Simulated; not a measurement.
# Relaxation around an As vacancy in AlAs

An As vacancy in AlAs, a crystal with space group F4̄3m: charge state −1, in a supercell of 35 atoms. The atoms were relaxed with r²SCAN.

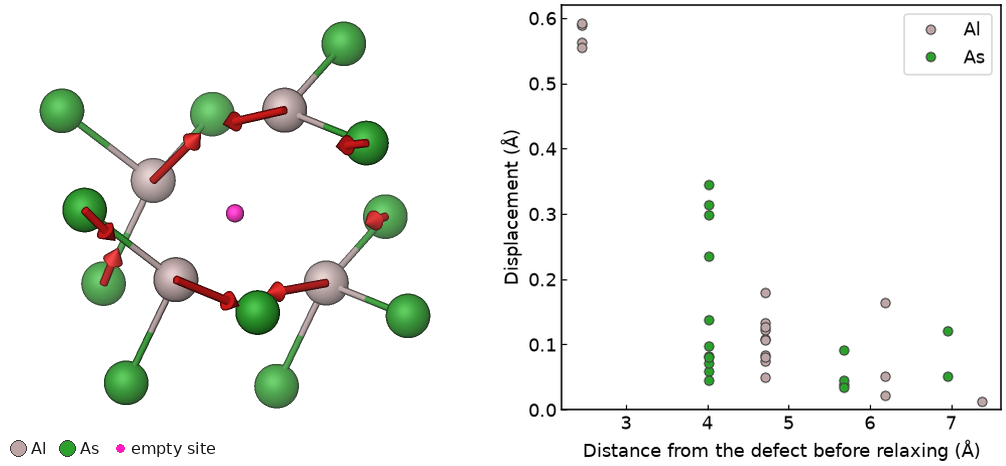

Left: the surroundings of the defect before relaxing, with arrows 3 times as long as the displacements. Right: how far each atom moves.

The nearest neighbours of the empty site are four Al. Their distance from it shrinks from 2.46 to 2.11 Å on average. The largest displacement is 0.59 Å; beyond 4.0 Å, half the shortest distance between a defect and its periodic image, no atom moves by more than 0.18 Å.

Cost of the run (relaxation of atoms, r2SCAN, Al18As17, 35 atoms, charge -1, k-mesh 1×1×1, cutoff 500 eV): 2.2 min of wall time on 4 threads of Arm Neoverse V1, shared host.
